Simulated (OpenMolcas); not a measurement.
# Multiconfigurational calculation for Cr⁴⁺

Cr⁴⁺, among 5 point charges of −2.6 e at 1.71 Å, trigonal bipyramid (D3h), axial distortion 0.89, whose field is part of the energies. Computed at this level: state-averaged SS-CASPT2, IPEA shift 0.25, imaginary shift 0.1 hartree, closed shells 3s 3p correlated, active space 2 electrons in the shell 3d, basis ANO-RCC-VDZP, DKH2 scalar Hamiltonian, spin-orbit coupling by RASSI with atomic mean-field integrals (OpenMolcas).

**Input file**
```
&GATEWAY
Coord
1

Cr 0.0 0.0 0.0
Basis=ANO-RCC-VDZP
Group=NoSym
NoMove
AngMom=0.0 0.0 0.0
AMFI
XField
5 Angstrom 0
1.710000 0.000000 0.000000 -2.600000
-0.855000 1.480903 0.000000 -2.600000
-0.855000 -1.480903 0.000000 -2.600000
0.000000 0.000000 1.521900 -2.600000
0.000000 0.000000 -1.521900 -2.600000
&SEWARD
&RASSCF
FileOrb=start.orb
Symmetry=1
Spin=3
nActEl=2 0 0
Inactive=9
Ras2=5
CIRoot=10 10 1
SDav=10
CIMx=300
Iter=120 100
PrWF=0.3
OrbListing=Nothing
MaxOrb=0
>>> COPY $Project.JobIph JOB001
&RASSCF
FileOrb=start.orb
Symmetry=1
Spin=1
nActEl=2 0 0
Inactive=9
Ras2=5
CIRoot=15 15 1
SDav=15
CIMx=300
Iter=120 100
PrWF=0.3
OrbListing=Nothing
MaxOrb=0
>>> COPY $Project.JobIph JOB002
&RASSI
NrOfJobIphs=2 10 15
1 2 3 4 5 6 7 8 9 10
1 2 3 4 5 6 7 8 9 10 11 12 13 14 15
IphNames
JOB001
JOB002
EJob
SpinOrbit
DIPRint=1.0
SOCoupling=1000.0
Subsets=2
Property=9
'ANGMOM' 1 'ANGMOM' 2 'ANGMOM' 3 'MLTPL  1' 1 'MLTPL  1' 2 'MLTPL  1' 3
'AMFI' 1 'AMFI' 2 'AMFI' 3
SOProperty=3
'ANGMOM' 1 'ANGMOM' 2 'ANGMOM' 3
>>> COPY JOB001 $Project.JobIph
&CASPT2
Multistate=10 1 2 3 4 5 6 7 8 9 10
NoMult
Frozen=5
IPEA=0.25
Imaginary=0.1
MaxIter=60
WThr=0.0 0.3 0.05
PrWF=0.5
NoMix
>>> COPY JOB002 $Project.JobIph
&CASPT2
Multistate=15 1 2 3 4 5 6 7 8 9 10 11 12 13 14 15
NoMult
Frozen=5
IPEA=0.25
Imaginary=0.1
MaxIter=60
WThr=0.0 0.3 0.05
PrWF=0.5
NoMix
```

The file start.orb holds starting orbitals from an earlier step. A driver script formed the levels outside the program, from RASSI's spin-orbit matrix and the CASPT2 energies (for multi-state variants, the effective Hamiltonian), averaged over the components of each term or state. The log and the time are those of the CASPT2 step.

Run as:
```bash
OMP_NUM_THREADS=1 MOLCAS_MEM=1689 MOLCAS_PROJECT=a pymolcas a.inp > a.log  # once for each step of the input, in one work folder
```

**Log (extracts)**
```
--- CASPT2 ---
Orbital specifications:
      -----------------------

      Symmetry species                           1
                                                 a
      Frozen orbitals                            5
      Inactive orbitals                          4
      Active orbitals                            5
      Secondary orbitals                        20
      Deleted orbitals                           0
      Number of basis functions                 34
Type of calculation                        SS-CASPT2
      Fock operator                              state-specific
      IPEA shift                                 0.25
      Real shift                                 0.00
      Imaginary shift                            0.10
      The input orbitals will be transformed to quasi-canonical
Reference energy:       -1062.9351382380
      E2 (Non-variational):      -0.2352431312
      Shift correction:          -0.0001264092
      E2 (Variational):          -0.2353695404
      Total energy:           -1063.1705077784
      Residual norm:              0.0000003214
      Reference weight:           0.96139
      Contributions to the CASPT2 correlation energy
      Active & Virtual Only:         -0.0045908954
      One Inactive Excited:          -0.0800862825
      Two Inactive Excited:          -0.1505659533
Reference energy:       -1062.9351331839
      E2 (Non-variational):      -0.2352459013
      Shift correction:          -0.0001123938
      E2 (Variational):          -0.2353582951
      Total energy:           -1063.1704914790
      Residual norm:              0.0000003278
      Reference weight:           0.96165
      Contributions to the CASPT2 correlation energy
      Active & Virtual Only:         -0.0045006415
      One Inactive Excited:          -0.0801809245
      Two Inactive Excited:          -0.1505643353
::    CASPT2 Root  1     Total energy:  -1063.17050778
::    CASPT2 Root  2     Total energy:  -1063.17049148
::    CASPT2 Root  3     Total energy:  -1063.16386879
::    CASPT2 Root  4     Total energy:  -1063.15295451
::    CASPT2 Root  5     Total energy:  -1063.15295589
::    CASPT2 Root  6     Total energy:  -1063.10353755
::    CASPT2 Root  7     Total energy:  -1063.10398926
::    CASPT2 Root  8     Total energy:  -1063.10650775
::    CASPT2 Root  9     Total energy:  -1063.02296893
::    CASPT2 Root 10     Total energy:  -1063.02297029
--- CASPT2 ---
Orbital specifications:
      -----------------------

      Symmetry species                           1
                                                 a
      Frozen orbitals                            5
      Inactive orbitals                          4
      Active orbitals                            5
      Secondary orbitals                        20
      Deleted orbitals                           0
      Number of basis functions                 34
Type of calculation                        SS-CASPT2
      Fock operator                              state-specific
      IPEA shift                                 0.25
      Real shift                                 0.00
      Imaginary shift                            0.10
      The input orbitals will be transformed to quasi-canonical
Reference energy:       -1062.8645239342
      E2 (Non-variational):      -0.2488380442
      Shift correction:          -0.0002744254
      E2 (Variational):          -0.2491124696
      Total energy:           -1063.1136364038
      Residual norm:              0.0000007932
      Reference weight:           0.95435
      Contributions to the CASPT2 correlation energy
      Active & Virtual Only:         -0.0114351035
      One Inactive Excited:          -0.0791028292
      Two Inactive Excited:          -0.1583001115
Reference energy:       -1062.8612802035
      E2 (Non-variational):      -0.2479513892
      Shift correction:          -0.0001562769
      E2 (Variational):          -0.2481076661
      Total energy:           -1063.1093878696
      Residual norm:              0.0000002288
      Reference weight:           0.95759
      Contributions to the CASPT2 correlation energy
      Active & Virtual Only:         -0.0100760004
      One Inactive Excited:          -0.0801280499
      Two Inactive Excited:          -0.1577473388
::    CASPT2 Root  1     Total energy:  -1063.11363640
::    CASPT2 Root  2     Total energy:  -1063.10938787
::    CASPT2 Root  3     Total energy:  -1063.10938787
::    CASPT2 Root  4     Total energy:  -1063.09755270
::    CASPT2 Root  5     Total energy:  -1063.09758022
::    CASPT2 Root  6     Total energy:  -1063.07237267
::    CASPT2 Root  7     Total energy:  -1063.07202459
::    CASPT2 Root  8     Total energy:  -1063.07285828
::    CASPT2 Root  9     Total energy:  -1063.07296601
::    CASPT2 Root 10     Total energy:  -1063.02105508
::    CASPT2 Root 11     Total energy:  -1063.02111258
::    CASPT2 Root 12     Total energy:  -1062.97576771
::    CASPT2 Root 13     Total energy:  -1062.97576786
::    CASPT2 Root 14     Total energy:  -1062.98598696
::    CASPT2 Root 15     Total energy:  -1062.85487603
```

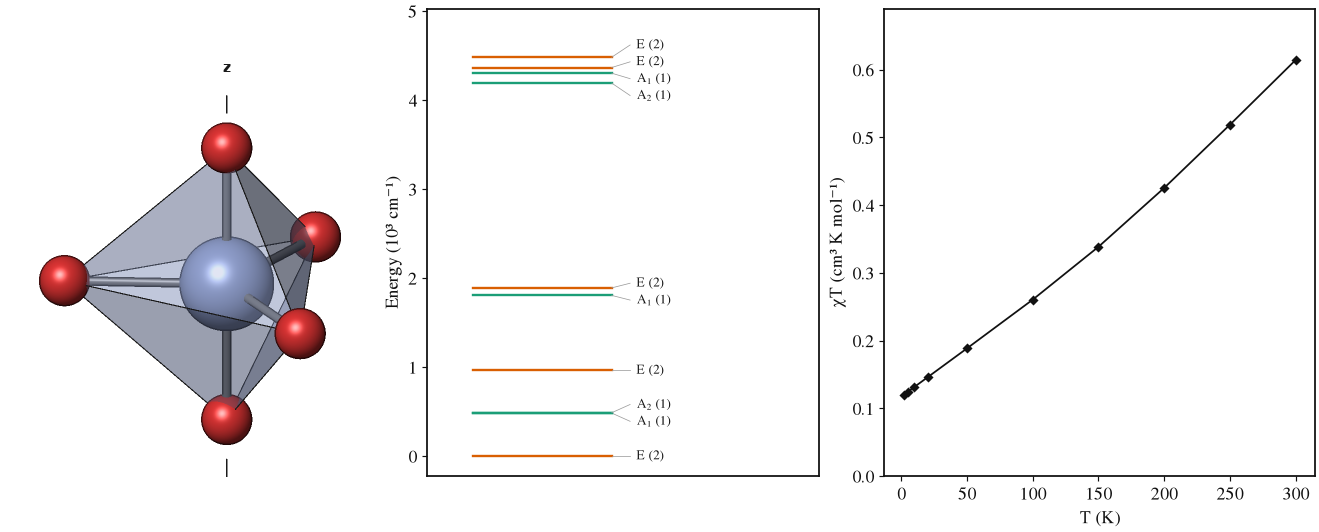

Fig. 1: Cr⁴⁺ (3d²) among 5 point charges of −2.6 e at 1.71 Å, arranged as: trigonal bipyramid (D3h), axial distortion 0.89, with its levels and susceptibility. Labels give the representation in O, Td, D4 or D3 as the site allows (double group for half-integer spin) where it could be assigned and, in brackets, the degeneracy; spin-free states, where drawn, share the zero of the spin-orbit levels. Powder susceptibility by Van Vleck's formula. The ground level is E, doubly degenerate, 100 % from states of spin multiplicity 3. Its principal g values are 0.00, 0.00 and 1.94, easy-axis. The next level lies at 483 cm⁻¹ (A₁). χT is 0.120 cm³ K mol⁻¹ at 2 K and 0.614 at 300 K, an effective moment of 2.22 μB.

**Summary**

```
                                 quantity                      value
                                  outcome                  converged
      energy of the lowest spin-free term        −1063.17051 hartree
    energy of the lowest spin-orbit level        −1063.17274 hartree
                CASPT2 correlation energy            −0.2354 hartree
largest spread among components of a term                  99.1 cm⁻¹
                  lowest reference weight                      0.954
                                 hardware  1 CPU thread, shared host
                                wall time                      3.3 s
```

**Remarks**

The components of ³E, which symmetry makes degenerate, are split by 99 cm⁻¹ in CASPT2. This is an artefact; the levels of such states rest on averages and are uncertain by about as much. Caveats: point charges lack covalency, field too small at true ligand charges.
